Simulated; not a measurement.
**Molecular dynamics of C$_{4}$H$_{11}$P (part 1 of 2)**

System: C$_{4}$H$_{11}$P, SMILES CC(C)(C)P.
Method: UKS PBE/def2-SVP.

The geometry comes from this level: PBE0-D4/def2-TZVP. Figures and captions count atoms from 1; the log counts them from 0 in places.

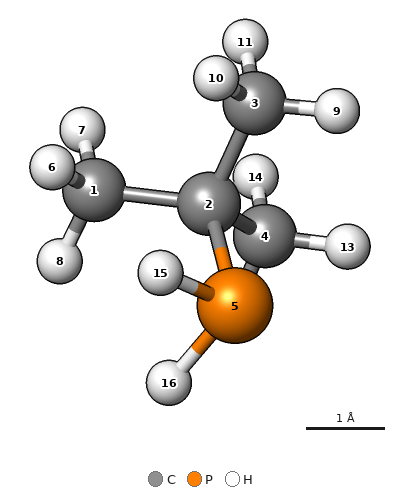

Figure 1. The input geometry (ball-and-stick view, seen at a tilt; atoms are numbered from 1 in the order of the input). Bond lengths as drawn: C–C 1.52 to 1.53 Å, C–H 1.09 to 1.10 Å, C–P 1.87 Å and H–P 1.42 Å.

## Input
```yaml
crystal:
  periodic: [false, false, false]
  atoms:
    - {symbol: C, position_ang: [-0.615400, 0.677270, -1.075560]}
    - {symbol: C, position_ang: [0.026137, -0.036318, 0.106541]}
    - {symbol: C, position_ang: [1.511009, 0.310002, 0.183873]}
    - {symbol: C, position_ang: [-0.145379, -1.546456, -0.037882]}
    - {symbol: P, position_ang: [-0.738810, 0.450808, 1.744025]}
    - {symbol: H, position_ang: [-0.509575, 1.761360, -0.991490]}
    - {symbol: H, position_ang: [-0.138865, 0.364417, -2.012121]}
    - {symbol: H, position_ang: [-1.680984, 0.447705, -1.148757]}
    - {symbol: H, position_ang: [1.996307, -0.188411, 1.026801]}
    - {symbol: H, position_ang: [1.665652, 1.386959, 0.292352]}
    - {symbol: H, position_ang: [2.017868, -0.008395, -0.732934]}
    - {symbol: H, position_ang: [-1.201097, -1.826205, -0.090093]}
    - {symbol: H, position_ang: [0.306323, -2.083834, 0.799748]}
    - {symbol: H, position_ang: [0.336327, -1.891545, -0.958589]}
    - {symbol: H, position_ang: [-0.728905, 1.857884, 1.539290]}
    - {symbol: H, position_ang: [-2.100599, 0.324769, 1.354818]}
basis:
  gaussian: {orbitals: def2-SVP}
magnetization: {spin_polarized: true, initial_magnetization: 0}
hamiltonian: {xc: {name: PBE}}
md: {timestep: 1 fs, n_steps: 30, ensemble: nvt_nose_hoover, temperature: 300, initial_velocities: maxwell_boltzmann, seed: 820}
```

Run on 4 threads of Intel Xeon, 15 GiB of memory available, shared host.

Launched with:
```bash
dft run in.yaml --threads 4 --pin off --events-out ev --progress --plain --max-ram 11315MiB
```

## The program's output
```
Functional definition: PBE
  name "PBE"
  cite "Perdew, Burke & Ernzerhof, Phys. Rev. Lett. 77, 3865 (1996) doi:10.1103/PhysRevLett.77.3865"
  parent pbe
  parameter kappa = 0.804
  parameter beta = 0.06672455060314922
  exchange = pbe_x(kappa = kappa, mu = beta*pi^2/3)
  correlation = pbe_c(beta = beta)
1477 factors; their error is unknown
mean field evaluation 1: about -13585.2149 eV, gradient 5.3e1 eV
mean field evaluation 2: about -13555.2798 eV, gradient 9.0e1 eV
mean field evaluation 4: about -13599.3901 eV, gradient 6.7e0 eV
mean field evaluation 8: about -13599.6025 eV, gradient 6.7e-2 eV
mean field evaluation 16: about -13599.5505 eV, gradient 7.2e-5 eV
mean field -13599.55045878 eV, -499.7742612539 hartree, gradient 1.0e-5 eV, S^2 0.000000; 0 other end points of the search recorded, 0 dependent functions left out
the calculation of the forces begins
reference -13599.55049223 eV, -499.7742624831 hartree; 25, 25 occupied and 104, 104 virtual orbitals, 1477 factors
md step     0: t =     0.00 fs  T =   300.0 K  F+E_penalty+E_count = -13599.55045878 eV  E_kin = 0.542892 eV  conserved = -13599.00756679 eV  (30 SCF iters)
these checks for a lower state are left out or cut short: starts, cluster_reference, orbital_swaps, neighbouring_geometries, increment
1477 factors; their error is unknown
mean field -13599.51880374 eV, -499.7730979524 hartree, gradient 9.2e-6 eV, S^2 0.000000; 0 other end points of the search recorded, 0 dependent functions left out
the calculation of the forces begins
reference -13599.51883720 eV, -499.7730991822 hartree; 25, 25 occupied and 104, 104 virtual orbitals, 1477 factors
md step     1: t =     1.00 fs  T =   283.9 K  F+E_penalty+E_count = -13599.51880374 eV  E_kin = 0.513723 eV  conserved = -13599.00508101 eV  (31 SCF iters)
[... from here on the SCF iterations and repeated set-up lines of each step are left out, up to the last step ...]
md step     2: t =     2.00 fs  T =   227.9 K  F+E_penalty+E_count = -13599.41167405 eV  E_kin = 0.412467 eV  conserved = -13598.99921418 eV  (31 SCF iters)
md step     3: t =     3.00 fs  T =   174.6 K  F+E_penalty+E_count = -13599.31286950 eV  E_kin = 0.315926 eV  conserved = -13598.99697357 eV  (31 SCF iters)
md step     4: t =     4.00 fs  T =   145.3 K  F+E_penalty+E_count = -13599.26024679 eV  E_kin = 0.262877 eV  conserved = -13598.99744112 eV  (32 SCF iters)
md step     5: t =     5.00 fs  T =   137.5 K  F+E_penalty+E_count = -13599.24750677 eV  E_kin = 0.248793 eV  conserved = -13598.99884726 eV  (31 SCF iters)
md step     6: t =     6.00 fs  T =   137.6 K  F+E_penalty+E_count = -13599.24996007 eV  E_kin = 0.248917 eV  conserved = -13599.00126541 eV  (32 SCF iters)
md step     7: t =     7.00 fs  T =   127.9 K  F+E_penalty+E_count = -13599.23303728 eV  E_kin = 0.231453 eV  conserved = -13599.00191744 eV  (31 SCF iters)
md step     8: t =     8.00 fs  T =   109.1 K  F+E_penalty+E_count = -13599.19468515 eV  E_kin = 0.197423 eV  conserved = -13598.99771927 eV  (32 SCF iters)
md step     9: t =     9.00 fs  T =   113.1 K  F+E_penalty+E_count = -13599.19870833 eV  E_kin = 0.204707 eV  conserved = -13598.99459962 eV  (32 SCF iters)
md step    10: t =    10.00 fs  T =   158.7 K  F+E_penalty+E_count = -13599.28632353 eV  E_kin = 0.287198 eV  conserved = -13598.99992834 eV  (31 SCF iters)
md step    11: t =    11.00 fs  T =   209.0 K  F+E_penalty+E_count = -13599.38293751 eV  E_kin = 0.378191 eV  conserved = -13599.00585749 eV  (31 SCF iters)
md step    12: t =    12.00 fs  T =   221.4 K  F+E_penalty+E_count = -13599.40293197 eV  E_kin = 0.400565 eV  conserved = -13599.00386218 eV  (31 SCF iters)
md step    13: t =    13.00 fs  T =   205.1 K  F+E_penalty+E_count = -13599.36828620 eV  E_kin = 0.371211 eV  conserved = -13598.99897251 eV  (31 SCF iters)
md step    14: t =    14.00 fs  T =   193.7 K  F+E_penalty+E_count = -13599.34631746 eV  E_kin = 0.350482 eV  conserved = -13598.99813185 eV  (31 SCF iters)
md step    15: t =    15.00 fs  T =   196.9 K  F+E_penalty+E_count = -13599.35306655 eV  E_kin = 0.356255 eV  conserved = -13598.99952462 eV  (32 SCF iters)
md step    16: t =    16.00 fs  T =   204.7 K  F+E_penalty+E_count = -13599.36798052 eV  E_kin = 0.370380 eV  conserved = -13599.00076659 eV  (31 SCF iters)
md step    17: t =    17.00 fs  T =   204.1 K  F+E_penalty+E_count = -13599.36818210 eV  E_kin = 0.369395 eV  conserved = -13599.00243978 eV  (31 SCF iters)
md step    18: t =    18.00 fs  T =   182.9 K  F+E_penalty+E_count = -13599.32958147 eV  E_kin = 0.331057 eV  conserved = -13599.00266019 eV  (32 SCF iters)
md step    19: t =    19.00 fs  T =   145.1 K  F+E_penalty+E_count = -13599.25637338 eV  E_kin = 0.262506 eV  conserved = -13598.99843684 eV  (32 SCF iters)
md step    20: t =    20.00 fs  T =   123.9 K  F+E_penalty+E_count = -13599.21387535 eV  E_kin = 0.224159 eV  conserved = -13598.99466739 eV  (32 SCF iters)
md step    21: t =    21.00 fs  T =   143.4 K  F+E_penalty+E_count = -13599.25327219 eV  E_kin = 0.259570 eV  conserved = -13598.99906152 eV  (32 SCF iters)
md step    22: t =    22.00 fs  T =   173.7 K  F+E_penalty+E_count = -13599.31358028 eV  E_kin = 0.314379 eV  conserved = -13599.00507515 eV  (32 SCF iters)
md step    23: t =    23.00 fs  T =   173.2 K  F+E_penalty+E_count = -13599.31031180 eV  E_kin = 0.313402 eV  conserved = -13599.00337497 eV  (33 SCF iters)
md step    24: t =    24.00 fs  T =   149.9 K  F+E_penalty+E_count = -13599.26266761 eV  E_kin = 0.271229 eV  conserved = -13598.99848023 eV  (32 SCF iters)
md step    25: t =    25.00 fs  T =   136.5 K  F+E_penalty+E_count = -13599.23741141 eV  E_kin = 0.247085 eV  conserved = -13598.99790615 eV  (32 SCF iters)
md step    26: t =    26.00 fs  T =   141.3 K  F+E_penalty+E_count = -13599.24674202 eV  E_kin = 0.255763 eV  conserved = -13598.99910873 eV  (33 SCF iters)
md step    27: t =    27.00 fs  T =   155.2 K  F+E_penalty+E_count = -13599.27190826 eV  E_kin = 0.280945 eV  conserved = -13598.99971059 eV  (32 SCF iters)
md step    28: t =    28.00 fs  T =   169.4 K  F+E_penalty+E_count = -13599.29824201 eV  E_kin = 0.306481 eV  conserved = -13599.00121305 eV  (32 SCF iters)
md step    29: t =    29.00 fs  T =   171.8 K  F+E_penalty+E_count = -13599.30312019 eV  E_kin = 0.310983 eV  conserved = -13599.00235974 eV  (32 SCF iters)
these checks for a lower state are left out or cut short: starts, cluster_reference, orbital_swaps, neighbouring_geometries, increment
1477 factors; their error is unknown
mean field -13599.27545585 eV, -499.7641550824 hartree, gradient 1.2e-5 eV, S^2 0.000000; 0 other end points of the search recorded, 0 dependent functions left out
the calculation of the forces begins
reference -13599.27548994 eV, -499.7641563354 hartree; 25, 25 occupied and 104, 104 virtual orbitals, 1477 factors
1477 factors; their error is unknown
mean field evaluation 256: about -13599.3200 eV, gradient 1.0e0 eV
mean field -13599.27545585 eV, -499.7641550824 hartree, gradient 1.5e-5 eV, S^2 0.000000; 1 other end points of the search recorded, 0 dependent functions left out
the calculation of the forces begins
reference -13599.27548994 eV, -499.7641563354 hartree; 25, 25 occupied and 104, 104 virtual orbitals, 1477 factors
md step    30: t =    30.00 fs  T =   158.3 K  F+E_penalty+E_count = -13599.27545585 eV  E_kin = 0.286519 eV  conserved = -13598.99993252 eV  (31 SCF iters)
```

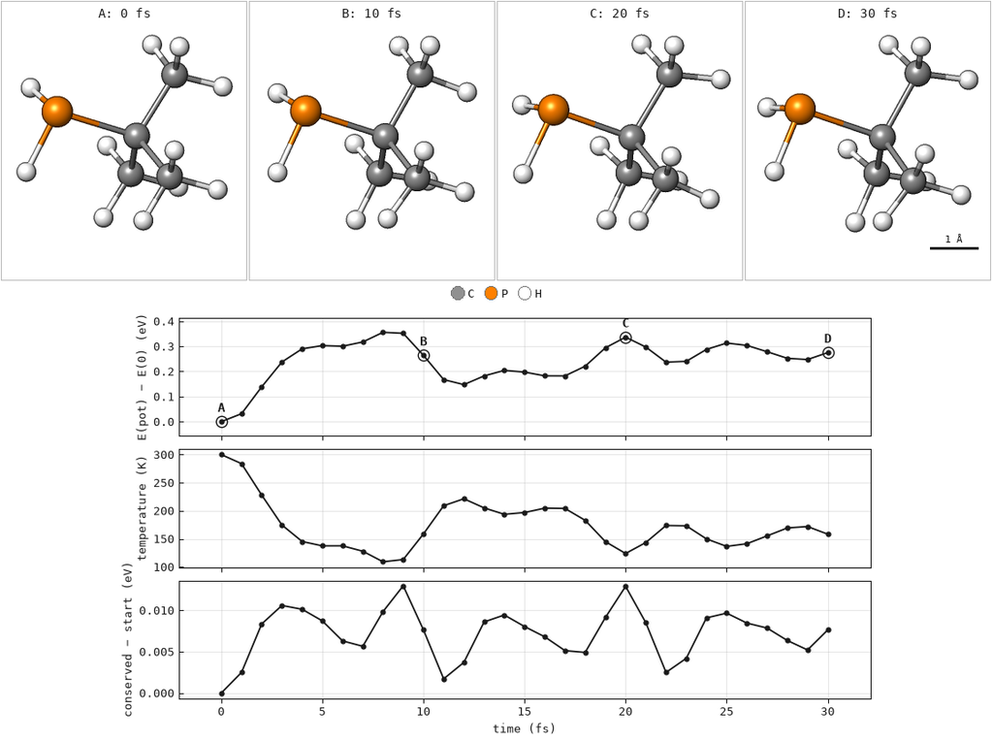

Figure 2. Frames of the molecular dynamics (ball-and-stick, seen at a tilt) above the curves, on which the letters mark them. The trajectory kept here has 31 frames over 30 fs. The temperature starts at 300 K, ranges from 109 to 300 K and averages 164 K over the second half. The potential energy ends 0.275 eV above its first value. The conserved quantity stays within 0.013 eV. After an unweighted best fit of the last frame on the first, the root-mean-square displacement is 0.18 Å, and H16 has moved furthest (0.39 Å).

```
Total energy: -13599.27548994 eV, -499.7641563354 hartree
Atom 0 at    -0.578383     0.695791    -1.131227 Å, force    -0.271966    -0.062614    -0.735166 eV/Å
Atom 1 at     0.032844    -0.058135     0.061556 Å, force    -0.292584    -0.328972     0.491063 eV/Å
Atom 2 at     1.525597     0.342484     0.203853 Å, force    -0.130276     0.233729    -2.030570 eV/Å
Atom 3 at    -0.222564    -1.625367    -0.049260 Å, force     1.249041     2.200587    -1.320045 eV/Å
Atom 4 at    -0.718865     0.478094     1.787716 Å, force     0.125975    -0.583555    -0.321176 eV/Å
Atom 5 at    -0.600351     1.811852    -1.026736 Å, force     0.238153    -0.374305     0.167222 eV/Å
Atom 6 at     0.010356     0.467893    -2.072115 Å, force    -0.252656     0.102925     0.479590 eV/Å
Atom 7 at    -1.635760     0.408123    -1.364876 Å, force     0.268020    -0.078117     0.248358 eV/Å
Atom 8 at     1.961355    -0.155701     1.054909 Å, force     0.669246    -0.514339     0.673251 eV/Å
Atom 9 at     1.560358     1.439586     0.393102 Å, force     0.193978    -0.097714    -0.044165 eV/Å
Atom 10 at     2.152695     0.153765    -0.774268 Å, force    -0.931292     0.092526     1.450375 eV/Å
Atom 11 at    -1.282766    -1.831742    -0.020925 Å, force    -0.766519    -0.388540    -0.041025 eV/Å
Atom 12 at     0.339760    -2.172194     0.675066 Å, force     0.406800    -0.632294     1.401820 eV/Å
Atom 13 at     0.251498    -1.958176    -0.996985 Å, force    -0.399241    -0.051981    -0.289452 eV/Å
Atom 14 at    -1.135262     1.773316     1.389918 Å, force    -0.058475     0.529091    -0.096484 eV/Å
Atom 15 at    -2.047418    -0.037969     1.576234 Å, force    -0.048205    -0.046427    -0.033597 eV/Å
Dipole moment:    -0.008053    -0.018871    -0.242500 e Å
```

## Trajectory as extended XYZ (Å, eV, eV/Å), 13 of the 31 frames kept, from step=0 to step=30
```
16
Properties=species:S:1:pos:R:3:forces:R:3 step=0 time_fs=0.0 energy=-13599.55046 temperature=300.0
C    -0.6154    0.6773   -1.0756    0.0805  -0.0889   0.1424
C     0.0261   -0.0363    0.1065    0.0431  -0.0168  -0.1810
C     1.5110    0.3100    0.1839   -0.1826  -0.0347   0.0163
C    -0.1454   -1.5465   -0.0379    0.0100   0.1817   0.0425
P    -0.7388    0.4508    1.7440    0.1851  -0.2588   0.7767
H    -0.5096    1.7614   -0.9915    0.0425   0.5572   0.0114
H    -0.1389    0.3644   -2.0121    0.2144  -0.1336  -0.4802
H    -1.6810    0.4477   -1.1488   -0.5453  -0.1019  -0.0673
H     1.9963   -0.1884    1.0268    0.2711  -0.2414   0.4185
H     1.6657    1.3870    0.2924    0.1114   0.5387   0.0489
H     2.0179   -0.0084   -0.7329    0.2731  -0.1479  -0.4470
H    -1.2011   -1.8262   -0.0901   -0.5234  -0.1726  -0.0355
H     0.3063   -2.0838    0.7997    0.2217  -0.2974   0.4117
H     0.3363   -1.8915   -0.9586    0.2309  -0.1945  -0.4526
H    -0.7289    1.8579    1.5393   -0.0206   0.4242  -0.0762
H    -2.1006    0.3248    1.3548   -0.4119  -0.0134  -0.1288
16
Properties=species:S:1:pos:R:3:forces:R:3 step=2 time_fs=2.0 energy=-13599.41167 temperature=227.9
C    -0.6117    0.6690   -1.0697    0.0119   0.4034  -0.2846
C     0.0315   -0.0402    0.1019   -0.5180  -0.0170   0.3654
C     1.5014    0.3151    0.1919    0.1071   0.1326   1.6471
C    -0.1553   -1.5426   -0.0431    0.1956  -1.1850   0.8639
P    -0.7334    0.4526    1.7418   -0.4938  -0.4968   0.6454
H    -0.5029    1.7572   -0.9758    0.0369   0.4249   0.0092
H    -0.1084    0.3819   -2.0031    0.1748  -0.1455  -0.4581
H    -1.6855    0.4713   -1.2001   -0.2774  -0.2215   0.1207
H     2.0291   -0.2099    1.0518   -0.3841   0.4276  -0.6378
H     1.6583    1.4080    0.2739    0.0466   0.0621   0.1362
H     1.9333    0.0067   -0.7263    1.1081  -0.5300  -1.4775
H    -1.2666   -1.7966   -0.0737    0.9906  -0.0700  -0.0292
H     0.3669   -2.1037    0.8272   -0.8462   0.5594  -0.9129
H     0.3641   -1.9043   -0.9666   -0.3523   0.0391   0.0731
H    -0.7351    1.8569    1.5252   -0.1228   0.4328  -0.1195
H    -2.1341    0.2607    1.3679    0.3230   0.1839   0.0585
```

Time and hardware: the run behind this (16 atoms in its input) took 39 s on 4 threads of Intel Xeon Platinum 8488C. The machine was shared with other jobs. The program was a development build.
